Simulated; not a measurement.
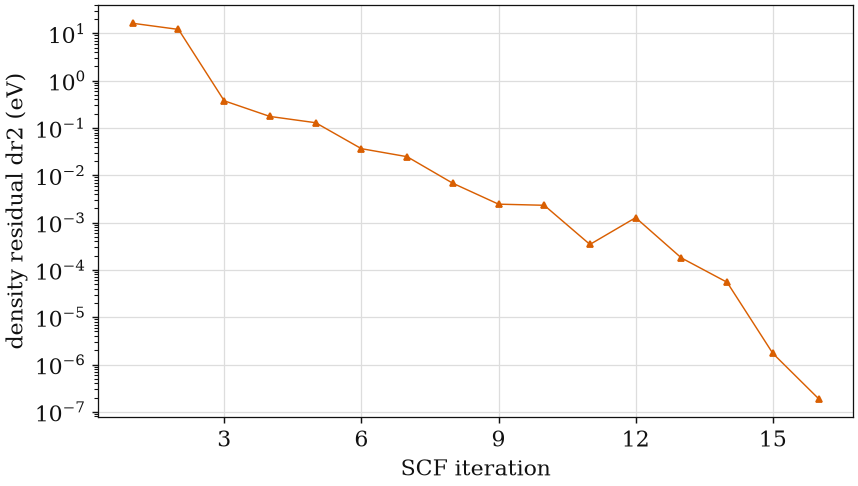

The plot shows the SCF iterations of a calculation: density residual dr2. dr2 is the charge part; the magnetisation has a residual of its own.

Sr3Nb5 (8 atoms in the cell), run with an electronic-structure code.

```
crystal:
  lattice:
    - [6.6759506374, 0.0, 0.0]
    - [-3.3379753187, 5.7815428464, 0.0]
    - [0.0, 0.0, 5.8787141196]
  atoms:
    - { symbol: Sr, position: [0.6516802114, 0.0, 0.5] }
    - { symbol: Sr, position: [0.0, 0.6516802114, 0.5] }
    - { symbol: Sr, position: [0.3483197886, 0.3483197886, 0.5] }
    - { symbol: Nb, position: [0.220060875, 0.0, 0.0] }
    - { symbol: Nb, position: [0.0, 0.220060875, 0.0] }
    - { symbol: Nb, position: [0.779939125, 0.779939125, 0.0] }
    - { symbol: Nb, position: [0.3333333333, 0.6666666667, 0.0], spin: 0.54 }
    - { symbol: Nb, position: [0.6666666667, 0.3333333333, 0.0], spin: 0.54 }
kpoints:
  mp_grid: { grid: [6, 6, 8] }
hamiltonian:
  xc: r2scan
scf:
  occupations: { method: gaussian, width: 0.1 }
  mixing: { algorithm: msr1, beta: 0.1, ndim: 16 }
output:
  forces: true
  eigenvalues: true
  stress: true
magnetization:
  spin_polarized: true
```

Run as:
```bash
dft run input.yaml --threads 1 --pin off --max-ram 2560MiB --backend cpu --events-out ev --progress --plain --runs-dir out
```

> Was self-consistency reached?

It did not finish: the time limit cut it off after 16 iterations. The residual is still falling at the last step (down to 1.9 × 10⁻⁷).

> Read the residual at the first and at the last step drawn.

It starts near 20 and ends near 2 × 10⁻⁷ eV.

Time and hardware: the run behind this (8 atoms in its input) was stopped at its time limit after 6.8 min of wall time on one thread of Intel Xeon at 2.5 GHz (Skylake/Cascade Lake), with a peak memory of 1.4 GiB. The host was shared with other jobs. The program was a development build.
